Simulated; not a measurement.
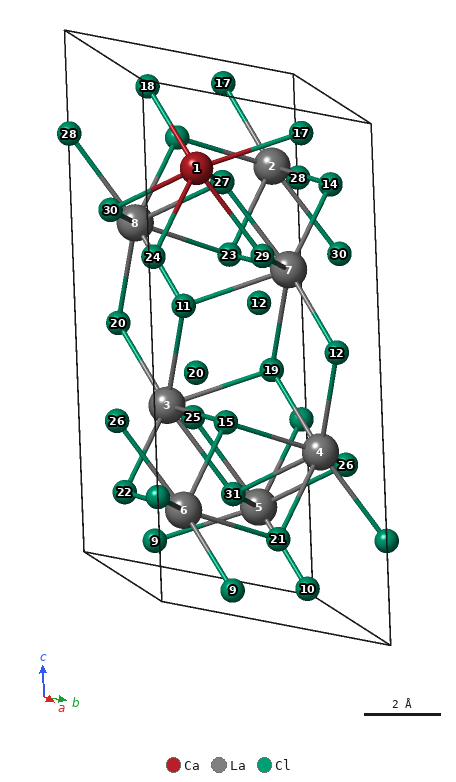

Fig. 1: The input geometry (ball-and-stick view of the cell of the calculation, seen slightly off an axis; atoms are numbered from 1 in the order of the input). Near neighbours in the crystal (not all of them lie inside the picture): Ca has 9 Cl at 2.93 to 3.05 Å; La has 9 Cl at 2.91 to 3.00 Å; Cl has 1 Ca at 2.93 to 3.05 Å and 2 La at 2.91 to 2.96 Å; Cl has 3 La at 2.94 to 3.00 Å.

# CaLa7Cl24: single-point calculation (part 1 of 2)

- system: CaLa7Cl24 (defect cell, 32 atoms in the cell)
- method: DFT PBE, scalar-relativistic, plane waves, PAW, spin-polarised

The structure derives from a Materials Project entry. Figures and captions count atoms from 1; the log counts them from 0 in places.

## Input file
```yaml
crystal:
  lattice:
    - [3.772006, 6.533306, -4.371681]
    - [-3.772006, -6.533306, -4.371681]
    - [-11.316019, 6.533306, 4.371681]
  atoms:
    - { symbol: Ca, position: [0.7943936401, 0.2929125773, 0.8353045741] }
    - { symbol: La, position: [0.2919212109, 0.7930199267, 0.8337511831] }
    - { symbol: La, position: [0.2925579984, 0.2917309579, 0.333162145] }
    - { symbol: La, position: [0.7929939253, 0.7917659357, 0.3337893522] }
    - { symbol: La, position: [0.2078126157, 0.70642523, 0.1649730355] }
    - { symbol: La, position: [0.7095085643, 0.2082341798, 0.1647393476] }
    - { symbol: La, position: [0.7089898979, 0.7100976197, 0.6681718247] }
    - { symbol: La, position: [0.2084839747, 0.2099240297, 0.668042684] }
    - { symbol: Cl, position: [0.9757228552, 0.3217299189, 0.0458650432] }
    - { symbol: Cl, position: [0.4762208126, 0.8183451771, 0.0433148067] }
    - { symbol: Cl, position: [0.4727694135, 0.3211845782, 0.5434039987] }
    - { symbol: Cl, position: [0.9752409121, 0.8194378776, 0.5437643694] }
    - { symbol: Cl, position: [0.1783413413, 0.4186996539, 0.8463420032] }
    - { symbol: Cl, position: [0.6784535055, 0.9185249784, 0.846195243] }
    - { symbol: Cl, position: [0.6810815932, 0.4182503571, 0.3481294139] }
    - { symbol: Cl, position: [0.1809899507, 0.9183429515, 0.3483194287] }
    - { symbol: Cl, position: [0.0300524722, 0.6802359019, 0.9581383599] }
    - { symbol: Cl, position: [0.5303448168, 0.1793082422, 0.9576576868] }
    - { symbol: Cl, position: [0.5277551616, 0.6799987543, 0.4561305082] }
    - { symbol: Cl, position: [0.0267265214, 0.1796923505, 0.4562807684] }
    - { symbol: Cl, position: [0.8205942727, 0.5825014044, 0.1514213771] }
    - { symbol: Cl, position: [0.3209789934, 0.0818342604, 0.1517843082] }
    - { symbol: Cl, position: [0.3166540327, 0.583312575, 0.6490870531] }
    - { symbol: Cl, position: [0.8219641308, 0.0794199626, 0.6506074758] }
    - { symbol: Cl, position: [0.0830349206, 0.4738866939, 0.3057428673] }
    - { symbol: Cl, position: [0.5828595367, 0.9722358748, 0.3041584421] }
    - { symbol: Cl, position: [0.5776521797, 0.4767806488, 0.8038389192] }
    - { symbol: Cl, position: [0.0815505998, 0.9767498497, 0.8074105368] }
    - { symbol: Cl, position: [0.9161727686, 0.528088487, 0.6988912735] }
    - { symbol: Cl, position: [0.4203491724, 0.032770551, 0.6981624075] }
    - { symbol: Cl, position: [0.4196164142, 0.5259731962, 0.1949283331] }
    - { symbol: Cl, position: [0.920113179, 0.0265015812, 0.1949370085] }
magnetization:
  spin_polarized: true
basis:
  ecutwfc: 420
  fft_grid_basis: typed
kpoints:
  mp_grid: { grid: [2, 2, 2] }
hamiltonian:
  xc: pbe
scf:
  occupations: { method: gaussian, width: 0.05 }
  n_extra_bands: 12
output:
  forces: true
  stress: false
  eigenvalues: true
  bader: false
  write_density: false
  volumetric_format: npy
  populations: true
  band_densities:
    - { e_range: [-0.25, 0.25] }
    - { e_range: [-1.2, 0.0] }
    - { e_range: [0.0, 1.2] }
  dos:
    e_range: [-30, 8]
    de: 0.02
    method: { smearing: { sigma: 0.03, scheme: gaussian } }
    projected: { site_lists: { Ca: [Ca], Cl: [Cl], La: [La] } }
checkpoint:
  read: start.run
  write: ck
  compress: false
  write_wavefunctions: false
  write_every: 100000
```

Machine: 4 threads of Arm Neoverse V1, 24 GiB of memory available, shared host.

Launched with:
```bash
dft run input.yaml --threads 4 --pin off --max-ram 10240MiB --backend cpu --events-out ev --progress --plain --runs-dir out
```

## What the program printed
```
Warning: checkpoint.read: spin seed differs: saved bc0d5b3dc4a9…, current f8881658cbcc…; the loaded state replaces the seed-built initial guess (but the starting_ns of a DFT+U solve that opens without the state's occupation matrices), so the run may converge into the producing seed's basin, or, where the symmetry group that follows from this deck's starting moments and starting_ns does not hold the saved magnetisation, lose that magnetisation at its first build. Where atoms have moved since the state was saved, this difference can also decide whether moments are moved with them. A self-consistent run of this deck without the state starts from its starting moments and, under a DFT+U term, its starting_ns
La: projections on atomic orbitals take those of the free atom [Kr 4d10] 4f0 5s2 5p6 5d1 6s2, of charge +0.00 (hamiltonian.pseudopotentials.projection_atoms); the dataset's partial waves leave at most 1.9e-5 of an orbital's norm unspanned inside its sphere
scf.n_extra_bands = 12 over 128 filled bands (N_el = 255.0): the run solves 140 bands
Engine: dft, aarch64-unknown-linux-gnu
Pseudopotentials: kind: paw
Pseudopotential: Ca, paw, valence charge 10, recommended cutoff 420 eV (normal), Ca.paw
Pseudopotential: La, paw, valence charge 11, recommended cutoff 420 eV (normal), La.paw
Pseudopotential: Cl, paw, valence charge 7, recommended cutoff 420 eV (normal), Cl.paw
Functional definition: PBE
  parameter kappa = 0.804
  parameter beta = 0.06672455060314922
  exchange = pbe_x(kappa = kappa, mu = beta*pi^2/3)
  correlation = pbe_c(beta = beta)
Crystal: 32 atoms, lattice volume = 861.874 Å³
Basis set: ecut = 420 eV, 16833 PW (Γ), exchange–correlation on 120×120×192 points (8 copies of the dense FFT grid, shifted against one another)
Bands: 140, of which v1, the nominal top of the filled ones, is band 128 counted from 1 (127 counted from 0)
Symmetry: 1 space group operations
Space group: P1 (ITA 1), of the structure as read, at distance tolerance 9.5e-5 Å
k-points: 8
Non-local potential: Ca, projectors of the file, l = 0: 3, l = 1: 2, l = 2: 2
Non-local potential: La, projectors of the file, l = 0: 3, l = 1: 2, l = 2: 2, l = 3: 3
Non-local potential: Cl, projectors of the file, l = 0: 2, l = 1: 2, l = 2: 2
PAW form: soft (Blöchl's): semilocal exchange-correlation on the pseudo side does not see the compensation charge
PAW one-centre angular grid: Ca, 110 points (default); XC on 64 Gauss nodes
PAW one-centre angular grid: La, 590 points (default); XC on 64 Gauss nodes
PAW one-centre angular grid: Cl, 110 points (default); XC on 64 Gauss nodes
Initial density: read from a saved state, or passed on in memory by an earlier SCF of this step, an earlier step, the calling program or the single point that the run made first
Stability of the state it starts from, as read at its close in the collinear treatment: not read negative (Ritz values of 1 − χ₀K, real part plus size of imaginary part, from 0.53 to 0.72, by its mixing steps under no symmetry); its run was given moments
Initial wavefunctions: pseudopotential atomic-orbital guess
Functional: x = pbe(κ = 0.804, μ = 0.2195149727645171), c = pbe(β = 0.06672455060314922)
iter 1 solved again at ethr=2.01e-7 eV; its pass at ethr=3.10e-3 eV (dr2=5.14e-4 eV) is discarded
SCF iter   1: F=—  HF=-71549.367085 eV  |F-HF|=—  |Δ(HF+E_count)|=         —  Δρ=4.93e-7 (↑4.93e-7 ↓4.40e-7)  dr2=2.33e-8  dr2_m=2.27e-10  M=0.000 μB ∫|m|=0.000 μB  β_m=0.30  ethr=2.01e-7  ⟨swp⟩=7.5  Hψ=16950  notcnv=0
eigensolver tolerance schedule: the retry pair's looser diagonalisation over-reported the residual by 22017.03 of it (diagonalisation noise at an unbounded share of the residual, at the tolerance the schedule requests for it); recorded, not acted on — ethr = c·dr2/N_el stays at c = 1.0e-1
preconditioner: auto → Kerker (q_TF=auto, 2.227 Å⁻¹)  [metal: Δε(μ)=0.033 eV  Ē_g=10.182 eV  σ=0.050 eV  W_gap=0.36  n_scr=166 (ndim 8)  ℏωp=19.6 eV  f_vac=0.092  D(μ)=18.55/eV (n_scr^D=118)]
spin=Collinear: Kerker preconditioning applied to the charge; magnetization (m = ρ↑ − ρ↓) channel mixes plain (no charge-response kernel on spin).
SCF iter   2: F=—  HF=-71549.366843 eV  |F-HF|=—  |Δ(HF+E_count)|=   2.42e-4  Δρ=3.56e-7 (↑3.56e-7 ↓2.33e-7)  dr2=1.33e-8  dr2_m=2.02e-10  M=0.000 μB ∫|m|=0.000 μB  β_m=0.41  ethr=9.15e-12  ⟨swp⟩=9.9  Hψ=10552  notcnv=0
SCF iter   3: F=-71549.366843 eV  HF=-71549.366843 eV  |F-HF|=5.95e-9  |Δ(HF+E_count)|=  7.28e-11  Δρ=2.18e-7 (↑2.18e-7 ↓1.96e-7)  dr2=8.48e-9  dr2_m=1.60e-10  M=0.000 μB ∫|m|=0.000 μB  ethr=5.21e-12  ⟨swp⟩=1.0  Hψ=4544  notcnv=0
SCF 1 converged in 3 iterations: F = -71549.366843 eV  dr2 = 8.48e-9
  greatest PAW one-centre occupation: 0.995 electrons in one spin orbital (limit 2), on the Ca atom at site 0 (counted from 0), in its partial waves of l = 0
NSCF: frozen V_eff on 8 k-points
SCF converged after 3 iterations
Stability not told: one more pass did not bear out a value that the check read (along that value's direction the trial steps together read 2.2e-1, that pass 1.9e-1); the value that it reports is 2.2e-1: no lower mode is shown, and none is ruled out
Magnetization: 0.0002 μB (127.5001 up, 127.4999 down)
Absolute magnetization: 0.0003 μB (∫|ρ↑−ρ↓|, with the PAW one-centre terms)
Spin contamination: 0.0000 ħ² per cell (⟨S²⟩ above its minimum at these occupations)
Per-site moments (μB) at R_I (Å): [(-9.762933686939375e-9, 1.2069402910371518), (-7.637090762574694e-7, 1.2138238551976803), (-7.306606142983479e-9, 1.2155605619465595), (-2.7864420669856834e-8, 1.2139968634927056), (-1.493172934048822e-7, 1.2013024501816343), (-1.530179215317029e-7, 1.2019922374974155), (-7.949107396067882e-7, 1.2039363401911094), (-7.848790733475549e-7, 1.2045062964539064), (5.816249678573211e-6, 1.2013024501816343), (4.859522441281537e-6, 1.2184106571994466), (7.75352228536927e-6, 1.2213395590760814), (7.566826608090061e-6, 1.224480729777064), (1.9231057082809385e-5, 1.207353879916618), (2.012574086029737e-5, 1.2112978864683364), (2.5454705766335375e-6, 1.216939835880542), (2.5815676426225825e-6, 1.2169892702651284), (9.387232422324281e-6, 1.2105200990487295), (9.716697643546517e-6, 1.2101277517493847), (3.786376791449404e-6, 1.2139968634927056), (3.761398032508194e-6, 1.2150827647250542), (3.678657326506397e-6, 1.2173078001666873), (2.0367975645128024e-6, 1.2205334810295907), (1.463124848621593e-5, 1.2273054391904485), (1.5838702144910424e-5, 1.206320623531173), (2.1782480125917227e-6, 1.2226720723241227), (1.5615791375896292e-6, 1.2234377765605173), (4.2298162190811536e-5, 1.2039363401911094), (7.5377518870310155e-6, 1.2185102101027594), (2.3089668937472907e-5, 1.2069402910371518), (2.4418745856207514e-5, 1.214681013752342), (1.904572458981809e-6, 1.2156763394454397), (1.8824997435923786e-6, 1.2155605619465595)]
Free energy (F): -71549.366843 eV
Harris-Foulkes:  -71549.366843 eV  (|F-HF|=5.95e-9)
Internal energy: -71549.343658 eV  (E = F + TS)
E sigma→0 (E₀):  -71549.355250 eV
Entropy (-TS):   -0.023185 eV (-0.725 meV/atom)
Fermi energy:    3.704306 eV
--- Per-component energies (eV) ---
  E_band       = -1120.184538
  E_kinetic    = 5478.329610
  E_local      = -10553.390346  (includes V_loc(G=0)·N_el)
  E_nonlocal   = 1419.178011
  E_hartree    = 3555.638614
  E_xc         = -3686.641527
  E_vxc        = -4136.274348  (∫ρ·V_xc dr)
  E_paw        = -54599.035157  (= ΣΔE_a)
  E_vpaw       = -439.307048  (= ΣTr[D̂ρ^β])
  E_aug_tail   = 0.002166  (compensation charges beyond the density's cutoff)
  E_ewald      = -13163.425030
  E_smearing   = -0.023185  (= −TS)
  E_closure    = -0.000000  (closes the sum)
  Σ components = -71549.366843   (vs F -71549.366843, Δ=0.00e0)
```

The run behind this (32 atoms in its input, 3 SCF iterations) needed 6.1 min of wall time on 4 threads of Arm Neoverse V1. The machine was shared with other jobs. The program was a development build.
